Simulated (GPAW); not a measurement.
Consider Cs.

Input

```
import numpy as np
from ase import Atoms
from ase.dft.bandgap import bandgap
from ase.io import write
from ase.units import Bohr
from gpaw import GPAW, PW
from gpaw.elf import elf_from_dft_calculation

atoms = Atoms(['Cs'],
              cell=[[0.0, 3.94833574, 3.94833574],
                    [3.94833574, 0.0, 3.94833574],
                    [3.94833574, 3.94833574, 0.0]],
              scaled_positions=[[0.0, 0.0, 0.0]],
              pbc=True)
atoms.set_initial_magnetic_moments([0.5])

calc = GPAW(mode=PW(600),
            xc={'name': 'vdW-DF2', 'backend': 'libvdwxc'},
            kpts={'size': (6, 6, 6), 'gamma': True},
            occupations={'name': 'fermi-dirac', 'width': 0.05},
            nbands=11,
            convergence={'density': 1e-05, 'energy': 1e-05},
            maxiter=150,
            txt='gpaw.txt')
atoms.calc = calc
energy = atoms.get_potential_energy()
forces = atoms.get_forces()
calc.write('gs.gpw')
write('result.traj', atoms)
print(f'Energy: {energy:.6f} eV')
print('Forces (eV/A):')
print(forces.round(4))
print('Moments:', calc.get_magnetic_moments().round(3))
print('Fermi level:', round(calc.get_fermi_level(), 4), 'eV')
print(f'Gap: {bandgap(calc)[0]:.4f} eV, direct: {bandgap(calc, direct=True)[0]:.4f} eV')

# fields on the real-space grid
write('density.cube', atoms, data=calc.get_pseudo_density() * Bohr**3)
write('potential.cube', atoms, data=calc.get_electrostatic_potential())
write('spin.cube', atoms, data=(calc.get_pseudo_density(spin=0) - calc.get_pseudo_density(spin=1)) * Bohr**3)
write('elf.cube', atoms, data=elf_from_dft_calculation(calc).data)

dense = calc.fixed_density(kpts={'size': (9, 9, 9), 'gamma': True}, update_fermi_level=True,
                           nbands=29, convergence={'bands': 'CBM+6.0', 'eigenstates': 1e-6}, txt='dos.txt')
ef = dense.get_fermi_level()
dos = dense.dos(shift_fermi_level=False)
energies = np.linspace(ef - 14, ef + 6, 401)
spins = [0, 1]
columns = [energies] + [dos.raw_dos(energies, spin=s, width=0.0) for s in spins]
for symbol, l in [('Cs', 0), ('Cs', 1), ('Cs', 2)]:
    for s in spins:
        columns.append(sum(dos.raw_pdos(energies, a=a.index, l=l, spin=s, width=0.0)
                           for a in atoms if a.symbol == symbol))
np.savetxt('dos.dat', np.array(columns).T, fmt='%.4f')
print('Fermi level on the dense mesh:', round(ef, 4), 'eV')
```

Run with:

```sh
OMP_NUM_THREADS=1 python run.py
```

Below, planes, directions and counts refer to the conventional cell (a = 7.90 Å, b = 7.90 Å, c = 7.90 Å, α = 90.00°, β = 90.00°, γ = 90.00°).

Space group Fm-3m; a structure from a database of computed crystals, not necessarily the ambient phase; spin-polarised.

Method: GPAW, GPAW Kohn-Sham DFT of a periodic cell, vdW-DF2, GPAW PAW data sets (gpaw-data 1.2.1).

Question: What can the converged valence pseudo-density and electron localisation function tell about the bonding?

Answer: Cs–Cs (5.58 Å): ρ is about 0.01 e/Å³ halfway; the ELF is about 0.15 at the midpoint; no localised pair shows between them.

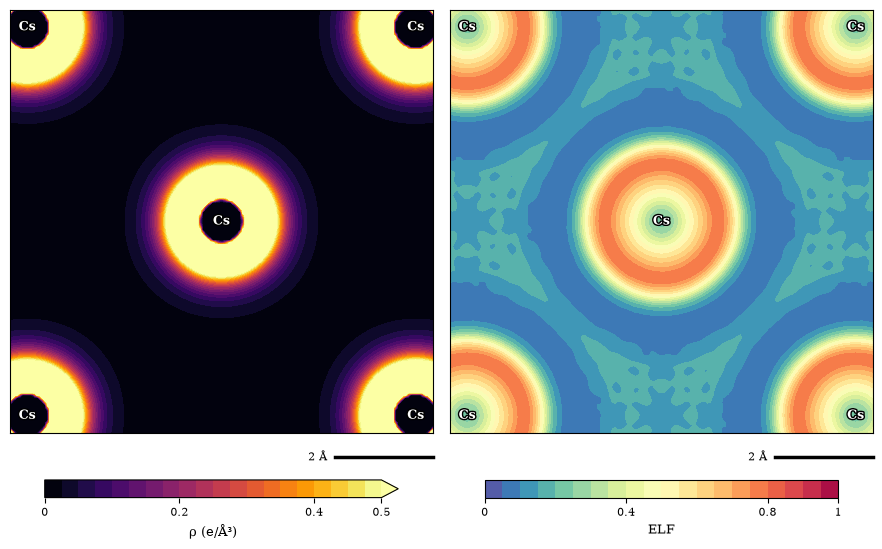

Computed valence pseudo-density and electron localisation function on the (001) plane of the conventional cell, in this order. 

In a PAW calculation such maps are meaningful between the atoms, not at the nuclei.

The GPAW run behind this took 2.2 min of wall time on one thread of Arm Neoverse V1. The host was shared, so the time is rough.
